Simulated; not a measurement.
# MnAl2O4 (Fd-3m), small polaron or free electron

Aim: find out whether an added electron stays on one Mn atom in MnAl2O4 (Fd-3m) by distorting the lattice there, how its energy compares with the band edge, and how the answer depends on the level of theory. The model is a cell of 56 host atoms.

Main program and level: unnamed code; plane-wave PAW DFT, PBEsol+U; relaxation of all atoms of a supercell at fixed charge in a uniform background; PAW set soft_1.

### 1. Starting point

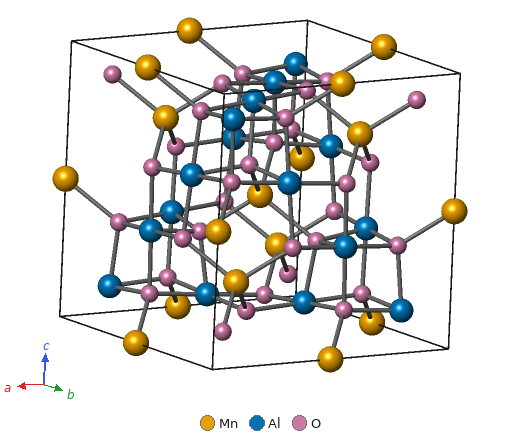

Start, viewed from a free direction; manganese orange, aluminium blue, oxygen pink. Some periodic images of atoms are drawn too.

The cell holds 56 atoms: 8 Mn, 16 Al and 32 O. Its edges and angles: a = 8.222 Å, b = 8.222 Å, c = 8.222 Å, α = 90.0°, β = 90.0°, γ = 90.0°. It derives from MnAl2O4 (space group Fd-3m). Nearest the centre at fractional (0.750, 0.250, 0.750): Mn3 at 0.00 Å, O27 at 2.13 Å, O39 at 2.13 Å, O35 at 2.13 Å, O47 at 2.13 Å, Al13 at 3.41 Å, Al12 at 3.41 Å, Al16 at 3.41 Å. The cell carries charge −1.

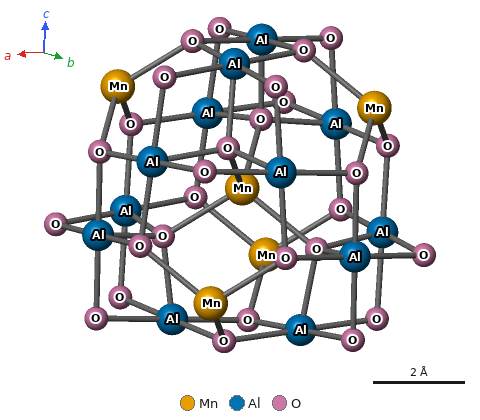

The atoms within 5 Å of the centre.

The host's dielectric constants go in as inputs: 3.54 for the electrons alone, 9.08 with the ions, from a response run on this crystal (DFPT, PBEsol+U) at that run's own cell.

The cell's shortest repeat is 8.2 Å.

The centre named in tables marks the trial (one Mn atom), and distances without another origin count from it. The distances above are those of the displaced start. The host is magnetic; its moments were started antiferromagnetic in the unit cell, high spin, and no other order was tried. Moments below are changes from the cell without the carrier.

### 2. Relaxation with the electron, PBEsol+U (5 eV)

U stands in for exact exchange at the cost of a semilocal run. Since the answer hangs on its value, the start is relaxed again for each U. U acts on Mn d 5.0 eV, through orthogonalised atomic orbitals. A carrier doesn't trap itself from the perfect lattice, where equivalent sites compete, so the atoms around the trial site start displaced and the site's starting moment is changed by the carrier's spin. The total moment is locked to the host's, changed by one carrier.

qm1_M-1_trap.U5relax/input.yaml reads:

```yaml
crystal:
  lattice:
    - [8.2222677, 0.0, 0.0]
    - [0.0, 8.2222677, 0.0]
    - [0.0, 0.0, 8.2222677]
  atoms:
    - { symbol: Mn, position: [0.25, 0.25, 0.25], spin: 5.0 }
    - { symbol: Mn, position: [0.25, 0.75, 0.75], spin: 5.0 }
    - { symbol: Mn, position: [0.75, 0.25, 0.75], spin: 4.0 }
    - { symbol: Mn, position: [0.75, 0.75, 0.25], spin: 5.0 }
    - { symbol: Mn, position: [0.0, 0.0, 0.0], spin: -5.0 }
    - { symbol: Mn, position: [0.0, 0.5, 0.5], spin: -5.0 }
    - { symbol: Mn, position: [0.5, 0.0, 0.5], spin: -5.0 }
    - { symbol: Mn, position: [0.5, 0.5, 0.0], spin: -5.0 }
    - { symbol: Al, position: [0.375, 0.375, 0.625] }
    - { symbol: Al, position: [0.375, 0.875, 0.125] }
    - { symbol: Al, position: [0.875, 0.375, 0.125] }
    - { symbol: Al, position: [0.875, 0.875, 0.625] }
    - { symbol: Al, position: [0.125, 0.375, 0.875] }
    - { symbol: Al, position: [0.125, 0.875, 0.375] }
    - { symbol: Al, position: [0.625, 0.375, 0.375] }
    - { symbol: Al, position: [0.625, 0.875, 0.875] }
    - { symbol: Al, position: [0.125, 0.125, 0.625] }
    - { symbol: Al, position: [0.125, 0.625, 0.125] }
    - { symbol: Al, position: [0.625, 0.125, 0.125] }
    - { symbol: Al, position: [0.625, 0.625, 0.625] }
    - { symbol: Al, position: [0.375, 0.125, 0.875] }
    - { symbol: Al, position: [0.375, 0.625, 0.375] }
    - { symbol: Al, position: [0.875, 0.125, 0.375] }
    - { symbol: Al, position: [0.875, 0.625, 0.875] }
    - { symbol: O, position: [0.391456, 0.391456, 0.391456] }
    - { symbol: O, position: [0.391456, 0.891456, 0.891456] }
    - { symbol: O, position: [0.899848, 0.399848, 0.899848] }
    - { symbol: O, position: [0.891456, 0.891456, 0.391456] }
    - { symbol: O, position: [0.141456, 0.358544, 0.641456] }
    - { symbol: O, position: [0.141456, 0.858544, 0.141456] }
    - { symbol: O, position: [0.641456, 0.358544, 0.141456] }
    - { symbol: O, position: [0.641456, 0.858544, 0.641456] }
    - { symbol: O, position: [0.391456, 0.108544, 0.108544] }
    - { symbol: O, position: [0.391456, 0.608544, 0.608544] }
    - { symbol: O, position: [0.899848, 0.100152, 0.600152] }
    - { symbol: O, position: [0.891456, 0.608544, 0.108544] }
    - { symbol: O, position: [0.108544, 0.108544, 0.391456] }
    - { symbol: O, position: [0.108544, 0.608544, 0.891456] }
    - { symbol: O, position: [0.600152, 0.100152, 0.899848] }
    - { symbol: O, position: [0.608544, 0.608544, 0.391456] }
    - { symbol: O, position: [0.358544, 0.358544, 0.858544] }
    - { symbol: O, position: [0.358544, 0.858544, 0.358544] }
    - { symbol: O, position: [0.858544, 0.358544, 0.358544] }
    - { symbol: O, position: [0.858544, 0.858544, 0.858544] }
    - { symbol: O, position: [0.108544, 0.391456, 0.108544] }
    - { symbol: O, position: [0.108544, 0.891456, 0.608544] }
    - { symbol: O, position: [0.600152, 0.399848, 0.600152] }
    - { symbol: O, position: [0.608544, 0.891456, 0.108544] }
    - { symbol: O, position: [0.141456, 0.141456, 0.858544] }
    - { symbol: O, position: [0.141456, 0.641456, 0.358544] }
    - { symbol: O, position: [0.641456, 0.141456, 0.358544] }
    - { symbol: O, position: [0.641456, 0.641456, 0.858544] }
    - { symbol: O, position: [0.358544, 0.141456, 0.641456] }
    - { symbol: O, position: [0.358544, 0.641456, 0.141456] }
    - { symbol: O, position: [0.858544, 0.141456, 0.141456] }
    - { symbol: O, position: [0.858544, 0.641456, 0.641456] }
  host:
    repeats: [1, 1, 1]
    atoms:
      - { symbol: Mn, position: [0.25, 0.25, 0.25], spin: 5.0 }
      - { symbol: Mn, position: [0.25, 0.75, 0.75], spin: 5.0 }
      # ... 54 more atoms of the perfect host
total_charge: -1
basis:
  ecutwfc: 420
  xc_grid: 2
hamiltonian:
  xc: pbesol
  hubbard:
    sites: [{ species: Mn, l: d, u_eff: 5.0 }]
    projectors: ortho-atomic
  pseudopotentials: { kind: paw, paw: { folder: soft_1 }, xc_functional: pbe }
kpoints:
  mp_grid: { grid: [1, 1, 1] }
magnetization:
  spin_polarized: true
  initial_magnetization: -1
  spin_locking: { lock_magnetization: hard }
scf:
  occupations: { method: fixed }
  max_iter: 60
output:
  forces: true
  charged_corrections:
    epsilon: 3.54
    static_epsilon: 9.08
    defect_position: [0.75, 0.25, 0.75]
relax:
  f_tol: 0.025
  max_steps: 60
  random_displacement: { amplitude: 0.02, seed: 8886 }
checkpoint:
  write: "../qm1_M-1_trap.U5relax.run"
  compress: false
  write_wavefunctions: true
  write_every: 100000
```

Launch:

```console
> dft run input.yaml --threads 4 --pin off --max-ram 9420MiB --backend cpu --events-out ev --progress --plain --runs-dir out
```

Numbers of over 12 decimals in the logs are rounded to 6 here.

The log of the run:

```text
[... repeated set-up lines and file paths are left out, and long positions are rounded to six places ...]
Engine: dft, x86_64-unknown-linux-gnu
Pseudopotentials: kind: paw
Pseudopotential: Mn, paw, valence charge 15, recommended cutoff 420 eV (normal), soft_1/Mn.paw
Pseudopotential: Al, paw, valence charge 3, recommended cutoff 420 eV (normal), soft_1/Al.paw
Pseudopotential: O, paw, valence charge 6, recommended cutoff 420 eV (normal), soft_1/O.paw
Functional definition: PBEsol
  exchange = pbesol_x
  correlation = pbesol_c
Crystal: 56 atoms, lattice volume = 555.872 Å³
Basis set: ecut = 420 eV, 10827 PW (Γ), exchange–correlation on 120×120×120 points (8 copies of the dense FFT grid, shifted against one another)
Bands: 237, of which v1, the nominal top of the filled ones, is band 181 counted from 1 (180 counted from 0)
Symmetry: 1 space group operations
k-points: 1
Non-local potential: Mn, projectors of the file, l = 0: 3, l = 1: 2, l = 2: 3, l = 3: 1
Non-local potential: Al, projectors of the file, l = 0: 2, l = 1: 2, l = 2: 1
Non-local potential: O, projectors of the file, l = 0: 2, l = 1: 2, l = 2: 1
PAW form: soft (Blöchl's): semilocal exchange-correlation on the pseudo side does not see the compensation charge
PAW frozen core: Mn, regenerated for the run's functional, and the local potential with it (the file was generated under x = pbe(κ = 0.804, μ = 0.219515), c = pbe(β = 0.066725))
PAW frozen core: Al, regenerated for the run's functional, and the local potential with it (the file was generated under x = pbe(κ = 0.804, μ = 0.219515), c = pbe(β = 0.066725))
PAW frozen core: O, regenerated for the run's functional, and the local potential with it (the file was generated under x = pbe(κ = 0.804, μ = 0.219515), c = pbe(β = 0.066725))
PAW one-centre angular grid: Mn, 590 points (default); XC on 64 Gauss nodes
PAW one-centre angular grid: Al, 110 points (default); XC on 64 Gauss nodes
PAW one-centre angular grid: O, 110 points (default); XC on 64 Gauss nodes
Initial density: superposition of atomic densities (chi_scale 0.1, normalization cell, long waves kept (reshape's long-wave potential 0.22 eV rms))
Starting moments: Σ|m| = 39 μB on 8 of 56 sites
Initial wavefunctions: pseudopotential atomic-orbital guess
Functional: x = pbesol(κ = 0.804, μ = 0.123457), c = pbesol(β = 0.046)
SCF iter   1: F=—  HF=-57370.918112 eV  |F-HF|=—  |Δ(HF+E_count)|=         —  Δρ=9.84e-2 (↑8.83e-2 ↓9.84e-2)  dr2=2.03e2  dr2_m=3.31e0  M=-1.000 μB ∫|m|=38.448 μB  β_m=0.30  ethr=3.10e-3  ⟨swp⟩=4.0  Hψ=1339  notcnv=0  defer=98
preconditioner: auto → Resta (q_TF=auto, 2.539 Å⁻¹)  ε∞=5.2  [insulator: Δε(μ)=0.007 eV  Ē_g=13.315 eV  n_scr=170 (ndim 8)  ℏωp=27.1 eV  f_vac=0.000  ε∞_Penn≈5.2]
spin=Collinear: Resta preconditioning applied to the charge; magnetization (m = ρ↑ − ρ↓) channel mixes plain (no charge-response kernel on spin).
SCF iter   2: F=—  HF=-57339.047555 eV  |F-HF|=—  |Δ(HF+E_count)|=    3.19e1  Δρ=3.86e-2 (↑3.44e-2 ↓3.86e-2)  dr2=2.94e1  dr2_m=1.45e0  M=-1.000 μB ∫|m|=39.873 μB  β_m=0.34  ethr=3.10e-3  ⟨swp⟩=3.0  Hψ=927  notcnv=0  defer=101
SCF iter   3: F=—  HF=-57334.382655 eV  |F-HF|=—  |Δ(HF+E_count)|=    4.66e0  Δρ=2.20e-2 (↑2.20e-2 ↓2.13e-2)  dr2=8.75e0  dr2_m=8.66e-1  M=-1.000 μB ∫|m|=39.871 μB  β_m=0.49  ethr=3.10e-3  ⟨swp⟩=3.0  Hψ=838  notcnv=0  defer=102
SCF iter   4: F=—  HF=-57333.083826 eV  |F-HF|=—  |Δ(HF+E_count)|=    1.30e0  Δρ=7.75e-3 (↑7.41e-3 ↓7.75e-3)  dr2=6.99e-1  dr2_m=8.41e-2  M=-1.000 μB ∫|m|=39.895 μB  β_m=0.57  ethr=2.42e-3  ⟨swp⟩=3.5  Hψ=715  notcnv=0  defer=105
SCF iter   5: F=—  HF=-57333.187948 eV  |F-HF|=—  |Δ(HF+E_count)|=   1.04e-1  Δρ=3.31e-3 (↑3.15e-3 ↓3.31e-3)  dr2=1.09e-1  dr2_m=1.39e-2  M=-1.000 μB ∫|m|=39.921 μB  β_m=0.75  ethr=1.94e-4  ⟨swp⟩=4.0  Hψ=619  notcnv=0  defer=109
SCF iter   6: F=—  HF=-57333.223184 eV  |F-HF|=—  |Δ(HF+E_count)|=   3.52e-2  Δρ=1.50e-3 (↑1.34e-3 ↓1.50e-3)  dr2=2.54e-2  dr2_m=8.34e-4  M=-1.000 μB ∫|m|=39.941 μB  β_m=0.69  ethr=3.02e-5  ⟨swp⟩=4.0  Hψ=704  notcnv=0  defer=109
SCF iter   7: F=—  HF=-57333.218017 eV  |F-HF|=—  |Δ(HF+E_count)|=   5.17e-3  Δρ=5.47e-4 (↑3.62e-4 ↓5.47e-4)  dr2=1.85e-3  dr2_m=7.52e-4  M=-1.000 μB ∫|m|=39.946 μB  β_m=0.85  ethr=7.04e-6  ⟨swp⟩=3.0  Hψ=737  notcnv=0  defer=109
SCF iter   8: F=—  HF=-57333.219656 eV  |F-HF|=—  |Δ(HF+E_count)|=   1.64e-3  Δρ=2.04e-4 (↑1.54e-4 ↓2.04e-4)  dr2=5.47e-4  dr2_m=2.12e-5  M=-1.000 μB ∫|m|=39.946 μB  β_m=0.77  ethr=5.12e-7  ⟨swp⟩=2.0  Hψ=766  notcnv=0  defer=109
SCF iter   9: F=—  HF=-57333.219526 eV  |F-HF|=—  |Δ(HF+E_count)|=   1.30e-4  Δρ=6.83e-5 (↑4.01e-5 ↓6.83e-5)  dr2=7.47e-5  dr2_m=4.39e-6  M=-1.000 μB ∫|m|=39.946 μB  β_m=0.73  ethr=1.51e-7  ⟨swp⟩=2.5  Hψ=702  notcnv=0  defer=109
SCF iter  10: F=-57333.219505 eV  HF=-57333.219509 eV  |F-HF|=4.32e-6  |Δ(HF+E_count)|=   1.70e-5  Δρ=3.35e-5 (↑3.35e-5 ↓1.66e-5)  dr2=6.27e-6  dr2_m=1.15e-6  M=-1.000 μB ∫|m|=39.946 μB  ethr=4.33e-9  ⟨swp⟩=4.0  Hψ=1331  notcnv=0
SCF 1 converged in 10 iterations: F = -57333.219505 eV  dr2 = 6.27e-6
  greatest PAW one-centre occupation: 1.001 electrons in one spin orbital (limit 2), on the Mn atom at site 3 (counted from 0), in its partial waves of l = 1
relax step   1: F+E_penalty+E_count = -57333.21950487 eV  Δ(F+E_penalty+E_count) = +0.000e0 eV  max|allowed force component| = 1.842e0 eV/Å  Δτ_max = 0.0000 Å  (10 SCF iters, dr2 threshold 1.56e-5 eV, accepted)
[... the SCF cycles and remarks between the steps are left out from here to the last step ...]
relax step   2: F+E_penalty+E_count = -57333.86453476 eV  Δ(F+E_penalty+E_count) = -6.450e-1 eV  max|allowed force component| = 8.691e-1 eV/Å  Δτ_max = 0.0805 Å  (5 SCF iters, dr2 threshold 1.00e-4 eV, accepted)
relax step   3: F+E_penalty+E_count = -57334.08702840 eV  Δ(F+E_penalty+E_count) = -2.225e-1 eV  max|allowed force component| = 2.040e-2 eV/Å  Δτ_max = 0.0525 Å  (5 SCF iters, dr2 threshold 4.72e-5 eV, accepted)
relax step   4: F+E_penalty+E_count = -57334.08703723 eV  Δ(F+E_penalty+E_count) = -8.828e-6 eV  max|allowed force component| = 2.049e-2 eV/Å  Δτ_max = 0.0000 Å  (4 SCF iters, accepted)
relax step   5: F+E_penalty+E_count = -57334.06784302 eV  Δ(F+E_penalty+E_count) = +1.919e-2 eV  max|allowed force component| = 1.681e-1 eV/Å  Δτ_max = 0.0105 Å  (6 SCF iters, rejected (line search))
Initial density: read from a saved state, or passed on in memory by an earlier SCF of this step, an earlier step, the calling program or the single point that the run made first
iter 1 solved again at ethr=4.42e-8 eV; its pass at ethr=3.10e-3 eV (dr2=1.59e-4 eV) is discarded
SCF iter   1: F=—  HF=-57334.085839 eV  |F-HF|=—  |Δ(HF+E_count)|=         —  Δρ=1.92e-6 (↑1.92e-6 ↓1.55e-6)  dr2=6.29e-8  dr2_m=2.18e-9  M=-1.000 μB ∫|m|=39.948 μB  β_m=0.30  ethr=4.42e-8  ⟨swp⟩=4.5  Hψ=2616  notcnv=0  defer=106
SCF iter   2: F=—  HF=-57334.087037 eV  |F-HF|=—  |Δ(HF+E_count)|=   1.20e-3  Δρ=8.35e-7 (↑8.35e-7 ↓7.57e-7)  dr2=2.30e-8  dr2_m=4.99e-10  M=-1.000 μB ∫|m|=39.948 μB  β_m=0.43  ethr=1.74e-11  ⟨swp⟩=4.0  Hψ=1341  notcnv=0
SCF iter   3: F=-57334.087037 eV  HF=-57334.087037 eV  |F-HF|=3.25e-9  |Δ(HF+E_count)|=   3.14e-9  Δρ=4.21e-7 (↑4.04e-7 ↓4.21e-7)  dr2=7.69e-9  dr2_m=8.25e-11  M=-1.000 μB ∫|m|=39.948 μB  ethr=6.38e-12  ⟨swp⟩=1.0  Hψ=1199  notcnv=0
SCF 6 converged in 3 iterations: F = -57334.087037 eV  dr2 = 7.69e-9
relax step   6: F+E_penalty+E_count = -57334.08703726 eV  Δ(F+E_penalty+E_count) = -3.568e-8 eV  max|allowed force component| = 2.048e-2 eV/Å  Δτ_max = 0.0000 Å  (3 SCF iters, accepted)
NSCF: frozen V_eff on 1 k-points
the band table was solved once a step of the walk had ended and its energy, with any forces and stress, was formed, with the checks that follow a solve (1719 applications of the Hamiltonian). They found nothing against the state; [...]
SCF converged after 3 iterations
Magnetization: -1.0000 μB (180.0000 up, 181.0000 down)
Absolute magnetization: 39.9603 μB (∫|ρ↑−ρ↓|, with the PAW one-centre terms)
Spin contamination: 19.9989 ħ² per cell (⟨S²⟩ above its minimum at these occupations)
Per-site moments (μB) at R_I (Å): [(4.010315, 0.832393), (4.010003, 0.832285), (4.009825, 0.832194), [... 53 left out ...]
Free energy (F): -57334.087037 eV
Harris-Foulkes:  -57334.087037 eV  (|F-HF|=3.25e-9)
Internal energy: -57334.087037 eV  (E = F + TS)
E sigma→0 (E₀):  -57334.087037 eV
Fermi energy:    11.714998 (↑ 8.303136, ↓ 11.714998) eV
--- Per-component energies (eV) ---
  E_band       = -2321.156631
  E_kinetic    = 8401.939455
  E_local      = -31871.853430  (includes V_loc(G=0)·N_el)
  E_nonlocal   = 5593.374945
  E_hartree    = 12236.429180
  E_xc         = -3758.799949
  E_vxc        = -4527.704608  (∫ρ·V_xc dr)
  E_hubbard    = 5.817268  (on-site DFT+U / exact-exchange correction)
  E_vhub       = -93.049055  (the Hubbard potential's part of the band-sum identity)
  E_paw        = -22763.322592  (= ΣΔE_a)
  E_vpaw       = -4296.747278  (= ΣTr[D̂ρ^β])
  E_aug_tail   = 0.026228  (compensation charges beyond the density's cutoff)
  E_ewald      = -25180.490786
  E_core_change = 2.792643  (= ΣΔE_core)
  E_smearing   = -0.000000  (= −TS)
  E_closure    = 0.000000  (closes the sum)
  E_deformation_potential = -17.705124  (in the stress; not in F)
  Σ components = -57334.087037   (vs F -57334.087037, Δ=0.00e0)
--- Forces (eV/Å), atoms counted from 1 ---
  atom   1  Mn     0.00035958    -0.00152773    -0.00142830
  atom   2  Mn     0.00559278    -0.00083854     0.00055572
  atom   3  Mn     0.00259474    -0.00801701     0.00372567
  [... 7 atoms left out ...]
  atom  11  Al    -0.01477809    -0.01404637     0.00184894
  [... 3 atoms left out ...]
  atom  15  Al     0.00941472    -0.01342539    -0.01258050
  [... 3 atoms left out ...]
  atom  19  Al     0.01067507     0.00835615     0.00522661
  atom  20  Al     0.01284664     0.00407951     0.01072584
  [... 2 atoms left out ...]
  atom  23  Al    -0.01204703     0.01519792    -0.01699983
  [... 3 atoms left out ...]
  atom  27  O     -0.00726054    -0.00791009    -0.00432159
  [... 7 atoms left out ...]
  atom  35  O     -0.01105837     0.00698907     0.01505253
  [... 3 atoms left out ...]
  atom  39  O      0.01791984     0.01468485    -0.00584867
  [... 7 atoms left out ...]
  atom  47  O      0.01227792    -0.01002726     0.01263256
  [... 9 atoms left out ...]
  max |Σ_I F_I| component: 4.54e-5 eV/Å
--- Charged-cell corrections in eV (Makov–Payne, q = -1.000 e, ε = 9.080) ---
  F (periodic)     = -57334.087037  (uncorrected; the corrections below are reported, never added to it)
  E_corr1          = +0.273621  (monopole, q²α_M/2εL)
  F Makov-Payne    = -57333.813416  (F + E_corr1; no measured alignment; for a localised charge, not one spread in a band: unchecked)
  no potential alignment in this run, which stands beside a crystal: run the host's input off dft write-host-input, and read the two finished runs by dft place-levels (neither reads a slab, a wire or a sheet, whose cell leaves a vacuum)
--- Band table (eV) ---
  k-point 0 ↑: bands = ["-71.0999", "-71.0998", "-71.0992", "-71.0987", [... 229 left out ...] "18.9096", "18.9112", "18.9814", "18.9815"]
  k-point 0 ↓: bands = ["-71.0842", "-71.0839", "-71.0838", "-71.0829", [... 229 left out ...] "18.8660", "18.8676", "18.9217", "18.9222"]
Occupation matrices written to <dir>
--- The result so far, ahead of a search for a lower minimum behind the relaxation; the run's own can be another ---
--- Relaxed structure (6 steps of the walk, 5 accepted, 0 SCFs on fresh bases) ---
  F+E_penalty+E_count = -57334.08703726 eV   max|allowed force component| = 2.048e-2 eV/Å
  atoms:
    - { symbol: Mn, position: [0.250191, 0.249552, 0.250439] }
    - { symbol: Mn, position: [0.250122, 0.749522, 0.750396] }
    - { symbol: Mn, position: [0.750118, 0.249632, 0.750305] }
    [... 7 atoms left out ...]
    - { symbol: Al, position: [0.875273, 0.374483, 0.125458] }
    [... 3 atoms left out ...]
    - { symbol: Al, position: [0.625286, 0.374561, 0.375414] }
    [... 3 atoms left out ...]
    - { symbol: Al, position: [0.625169, 0.124557, 0.125422] }
    - { symbol: Al, position: [0.625185, 0.624640, 0.625403] }
    [... 2 atoms left out ...]
    - { symbol: Al, position: [0.875215, 0.124444, 0.375418] }
    [... 3 atoms left out ...]
    - { symbol: O, position: [0.891893, 0.391170, 0.892066] }
    [... 7 atoms left out ...]
    - { symbol: O, position: [0.891889, 0.107855, 0.608636] }
    [... 3 atoms left out ...]
    - { symbol: O, position: [0.608403, 0.107851, 0.892026] }
    [... 7 atoms left out ...]
    - { symbol: O, position: [0.608461, 0.391269, 0.608619] }
    [... 65 atoms left out ...]
```

Wall time 19 s (4 threads of Intel Xeon 6975P-C (Granite Rapids), shared host); peak memory 1.2 GiB.

(Continued in part 2 of 2.)

[Logs are printed without paths, hosts, clocks, repeated set-up lines and the standing remarks that a program may print on its own settings, such as how far it seeks lower states.]

[Hosts, paths, dates, database ids (printed as entryN), source tags and the programs' standing remarks are cut or masked in the printed files.]

[For some hosts the program warned that the k-mesh of the response run may be too coarse for force constants and the static dielectric constant; such warnings are not shown here.]
